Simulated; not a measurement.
# How the atoms sit in Zn₃As₂O₆

Zn₃As₂O₆, orthorhombic, space group Pbam (No. 55); a = 6.143 Å, b = 14.373 Å and c = 7.815 Å. Cell and atoms were relaxed with r²SCAN.

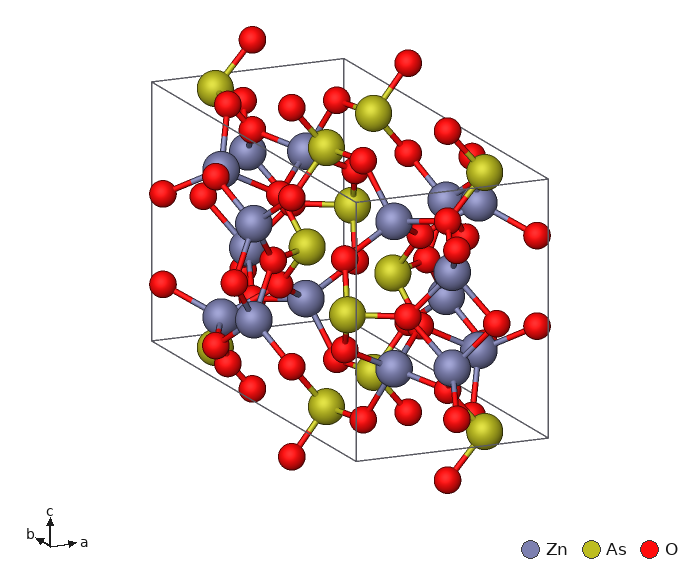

Thin lines mark the conventional cell. Atoms beyond the cell are drawn where they complete the neighbours of those inside.

Of the 12 Zn atoms in the cell, 4 have four O neighbours, 1.93–1.98 Å away. The other 8 have four O neighbours, 1.95–1.98 Å away, at the corners of a distorted tetrahedron. Around each As lie three O, 1.77–1.78 Å away. Each O is bound to one As and two Zn. Taken together, the bonds run through the whole crystal in three dimensions.

With 4 formula units in a cell of 690.0 Å³ the density is 4.25 g/cm³. Whether Zn₃As₂O₆ takes this structure at room conditions isn't tested here.

Run time: 11 min on 4 threads of Arm Neoverse V1, shared host (cell relaxation, r2SCAN, Zn3As2O6, 44 atoms, k-mesh 5×2×4, cutoff 500 eV).
